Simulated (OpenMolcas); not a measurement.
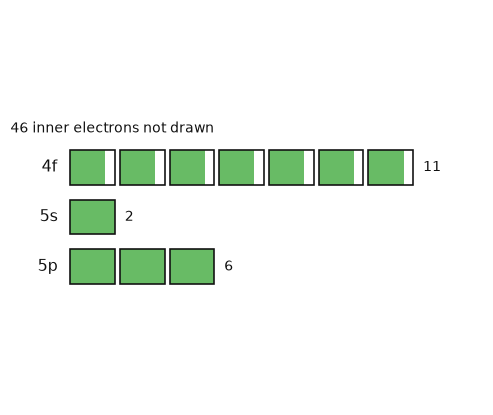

The outer shells of the leading configuration of the lowest level: a box for each of the 2l + 1 orbitals, shaded by the share of the shell that is filled, with the electron count at the right.

Er³⁺: multiconfigurational calculation (part 1 of 2)

- system: Er³⁺, among 2 point charges of −1.5 e at 2.71 Å, linear (D∞h), whose field is part of the energies.
- method: state-averaged CASSCF, active space 11 electrons in the shell 4f, basis ANO-RCC-VDZP, DKH2 scalar Hamiltonian, spin-orbit coupling by RASSI with atomic mean-field integrals (OpenMolcas)

**The input**
```
&GATEWAY
Coord
1

Er 0.0 0.0 0.0
Basis=ANO-RCC-VDZP
Group=XYZ
NoMove
AngMom=0.0 0.0 0.0
AMFI
XField
1 Angstrom 0
0.000000 0.000000 2.710000 -1.500000
&SEWARD
&RASSCF
FileOrb=start.orb
Symmetry=2
Spin=4
nActEl=11 0 0
Inactive=15 12
Ras2=0 7
CIRoot=35 35 1
SDav=35
CIMx=300
Iter=120 100
PrWF=0.3
OrbListing=Nothing
MaxOrb=0
>>> COPY $Project.JobIph JOB001
&RASSCF
FileOrb=start.orb
Symmetry=2
Spin=2
nActEl=11 0 0
Inactive=15 12
Ras2=0 7
CIRoot=112 112 1
SDav=112
CIMx=300
Iter=120 100
PrWF=0.3
OrbListing=Nothing
MaxOrb=0
CIOnly
>>> COPY $Project.JobIph JOB002
&RASSI
NrOfJobIphs=2 30 65
1 2 3 4 5 6 7 8 9 10 11 12 13 14 15 16 17 18 19 20 21 22 23 24 25 26 27
28 29 30
1 2 3 4 5 6 7 8 9 10 11 12 13 14 15 16 17 18 19 20 21 22 23 24 25 26 27
28 29 30 31 32 33 34 35 36 37 38 39 40 41 42 43 44 45 46 47 48 49 50 51
52 53 54 55 56 57 58 59 60 61 62 63 64 65
IphNames
JOB001
JOB002
EJob
SpinOrbit
DIPRint=1.0
SOCoupling=1000.0
Subsets=2
Property=9
'ANGMOM' 1 'ANGMOM' 2 'ANGMOM' 3 'MLTPL  1' 1 'MLTPL  1' 2 'MLTPL  1' 3
'AMFI' 1 'AMFI' 2 'AMFI' 3
SOProperty=3
'ANGMOM' 1 'ANGMOM' 2 'ANGMOM' 3
```

The file start.orb holds starting orbitals from an earlier step. A driver script formed the levels outside the program, from RASSI's spin-orbit matrix and the active-space energies, averaged over the components of each term or state.

Run as:
```bash
OMP_NUM_THREADS=1 MOLCAS_MEM=2252 MOLCAS_PROJECT=a pymolcas a.inp > a.log  # once for each step of the input, in one work folder
```

**Output (extracts)**
```
--- SEWARD ---
Basis set label: ER.ANO-RCC...7S6P4D2F1G.

      Electronic valence basis set:
      ------------------
      Associated Effective Charge  68.000000 au
      Associated Actual Charge     68.000000 au
      Nuclear Model: Point charge

      Shell  nPrim  nBasis  Cartesian Spherical Contaminant
         s      25       7        X
         p      22       6        X
         d      15       4                 X
         f      11       2                 X
         g       4       1                 X
                  Relativistic Douglas-Kroll-Hess integrals:
                    - DKH order of Hamiltonian: 2
                    - DKH order of Properties : 0
                  Atomic mean-field integrals
--- RASSCF ---
Wave function specifications:
      -----------------------------

      Number of closed shell electrons          54
      Number of electrons in active shells      11
      Max number of holes in RAS1 space          0
      Max nr of electrons in RAS3 space          0
      Number of inactive orbitals               27
      Number of active orbitals                  7
      Number of secondary orbitals              34
      Spin quantum number                      1.5
      State symmetry                             2
Orbital specifications:
      -----------------------

      Symmetry species                           1   2
                                                ag  au
      Frozen orbitals                            0   0
      Inactive orbitals                         15  12
      Active orbitals                            0   7
      RAS1 orbitals                              0   0
      RAS2 orbitals                              0   7
      RAS3 orbitals                              0   0
      Secondary orbitals                        21  13
      Deleted orbitals                           0   0
      Number of basis functions                 36  32
      Number of CSFs                            35
      Number of root(s) required                35
      Iter CI   SX   CI       RASSCF       Energy    max ROT     max BLB   max BLB  Level Ln srch  Step   QN
          iter iter root      energy       change     param      element    value   shift minimum  type update
 Nr of preliminary CI iterations:   1
      Total energies have been shifted. Add               -13000.00 au
        1   1    7    0   -74.46925682    0.00E+00  -6.70E-02   16  29 2  3.76E-01*  0.00   0.00    SX    NO
        2   1    9    0   -74.50371508   -3.45E-02*  7.33E-02   13  26 2 -3.66E-01*  0.00   0.00    SX    NO
        3   1    7    0   -74.48337639    2.03E-02* -7.36E-02   19  32 2  4.08E-01*  0.00   0.00    SX    NO
        4   1    9    0   -74.48978180   -6.41E-03* -7.58E-02   13  26 2 -3.81E-01*  0.00   0.00    SX    NO
        5   1    7    0   -74.46916376    2.06E-02* -4.12E-02   13  26 2  4.30E-01*  0.00   0.49    SX   YES
        6   1    7    0   -74.62231645   -1.53E-01*  2.46E-03   13  26 2 -2.31E-02*  0.00   0.94    QN   YES
        7   1    6    0   -74.62286125   -5.45E-04*  5.31E-04   13  26 2  5.26E-03*  0.00   0.85    QN   YES
        8   1    5    0   -74.62288263   -2.14E-05* -3.10E-05   10  23 2  1.59E-04*  0.00   1.02    QN   YES
        9   1    4    0   -74.62288268   -5.91E-08* -5.26E-06   10  23 2  2.18E-05   0.00   1.10    QN   YES
       10   1    3    0   -74.62288269   -6.37E-10  -2.25E-06   12  16 2 -7.69E-07   0.00   0.99    QN   YES
      Convergence after 10 iterations
       11   1    3    0   -74.62288269   -5.46E-12  -2.25E-06   12  16 2  2.30E-07   0.00   0.99    QN   YES
      Natural orbitals and occupation numbers for root  1
      sym 2:   1.835843   1.323900   1.835843   1.206428   1.737043   1.323900   1.737043
      Natural orbitals and occupation numbers for root  2
      sym 2:   1.965004   1.784520   1.585781   1.215480   1.619403   1.415593   1.414219
      Natural orbitals and occupation numbers for root  3
      sym 2:   1.965004   1.784520   1.215480   1.619403   1.414219   1.415593   1.585781
::    RASSCF root number  1 Total energy: -13074.70679649
::    RASSCF root number  2 Total energy: -13074.70671035
::    RASSCF root number  3 Total energy: -13074.70671035
::    RASSCF root number  4 Total energy: -13074.70646619
::    RASSCF root number  5 Total energy: -13074.70646619
::    RASSCF root number  6 Total energy: -13074.70609272
::    RASSCF root number  7 Total energy: -13074.70609272
::    RASSCF root number  8 Total energy: -13074.70558879
::    RASSCF root number  9 Total energy: -13074.70558879
::    RASSCF root number 10 Total energy: -13074.70485268
::    RASSCF root number 11 Total energy: -13074.70485268
::    RASSCF root number 12 Total energy: -13074.70360186
::    RASSCF root number 13 Total energy: -13074.70360186
::    RASSCF root number 14 Total energy: -13074.62528090
::    RASSCF root number 15 Total energy: -13074.62528090
::    RASSCF root number 16 Total energy: -13074.62347532
::    RASSCF root number 17 Total energy: -13074.62347532
::    RASSCF root number 18 Total energy: -13074.62301152
::    RASSCF root number 19 Total energy: -13074.62180531
::    RASSCF root number 20 Total energy: -13074.62180531
::    RASSCF root number 21 Total energy: -13074.62109146
::    RASSCF root number 22 Total energy: -13074.57591605
::    RASSCF root number 23 Total energy: -13074.57581707
::    RASSCF root number 24 Total energy: -13074.57581707
::    RASSCF root number 25 Total energy: -13074.57566011
::    RASSCF root number 26 Total energy: -13074.57566011
::    RASSCF root number 27 Total energy: -13074.57510916
::    RASSCF root number 28 Total energy: -13074.57510916
::    RASSCF root number 29 Total energy: -13074.57487473
::    RASSCF root number 30 Total energy: -13074.57487473
--- RASSCF ---
Wave function specifications:
      -----------------------------

      Number of closed shell electrons          54
      Number of electrons in active shells      11
      Max number of holes in RAS1 space          0
      Max nr of electrons in RAS3 space          0
      Number of inactive orbitals               27
      Number of active orbitals                  7
      Number of secondary orbitals              34
      Spin quantum number                      0.5
      State symmetry                             2
Orbital specifications:
      -----------------------

      Symmetry species                           1   2
                                                ag  au
      Frozen orbitals                            0   0
      Inactive orbitals                         15  12
      Active orbitals                            0   7
      RAS1 orbitals                              0   0
      RAS2 orbitals                              0   7
      RAS3 orbitals                              0   0
      Secondary orbitals                        21  13
      Deleted orbitals                           0   0
      Number of basis functions                 36  32
      Number of CSFs                           112
      Number of root(s) required               112
      Iter CI   SX   CI       RASSCF       Energy    max ROT     max BLB   max BLB  Level Ln srch  Step   QN
          iter iter root      energy       change     param      element    value   shift minimum  type update
 Nr of preliminary CI iterations:   1
        1   1    0    0-13074.49797666    0.00E+00   0.00E+00   18  31 2 -1.10E-02*  0.00   0.00    SX    NO
      Natural orbitals and occupation numbers for root  1
      sym 2:   1.611154   1.559956   1.537278   1.611154   1.537278   1.559956   1.583224
      Natural orbitals and occupation numbers for root  2
      sym 2:   1.611154   1.559956   1.537278   1.611154   1.537278   1.559956   1.583224
      Natural orbitals and occupation numbers for root  3
      sym 2:   1.604729   1.571478   1.594302   1.458984   1.604729   1.571478   1.594302
::    RASSCF root number  1 Total energy: -13074.62492097
::    RASSCF root number  2 Total energy: -13074.62492097
::    RASSCF root number  3 Total energy: -13074.62467722
::    RASSCF root number  4 Total energy: -13074.62467722
::    RASSCF root number  5 Total energy: -13074.62441606
::    RASSCF root number  6 Total energy: -13074.62441606
::    RASSCF root number  7 Total energy: -13074.62422976
::    RASSCF root number  8 Total energy: -13074.62422976
::    RASSCF root number  9 Total energy: -13074.62411074
::    RASSCF root number 10 Total energy: -13074.62411074
::    RASSCF root number 11 Total energy: -13074.62406846
::    RASSCF root number 12 Total energy: -13074.59933631
::    RASSCF root number 13 Total energy: -13074.59933631
::    RASSCF root number 14 Total energy: -13074.59780063
::    RASSCF root number 15 Total energy: -13074.59780063
::    RASSCF root number 16 Total energy: -13074.59681613
::    RASSCF root number 17 Total energy: -13074.59681613
::    RASSCF root number 18 Total energy: -13074.59625120
::    RASSCF root number 19 Total energy: -13074.59625120
::    RASSCF root number 20 Total energy: -13074.59606659
::    RASSCF root number 21 Total energy: -13074.58597770
::    RASSCF root number 22 Total energy: -13074.58583399
::    RASSCF root number 23 Total energy: -13074.58583399
::    RASSCF root number 24 Total energy: -13074.58539818
::    RASSCF root number 25 Total energy: -13074.58539818
::    RASSCF root number 26 Total energy: -13074.58465321
::    RASSCF root number 27 Total energy: -13074.58465321
::    RASSCF root number 28 Total energy: -13074.58356381
::    RASSCF root number 29 Total energy: -13074.58356381
::    RASSCF root number 30 Total energy: -13074.58207498
```

(Continued in part 2.) Outcome of the run: converged.

The OpenMolcas run behind this took 22 s on one thread (processor not recorded).
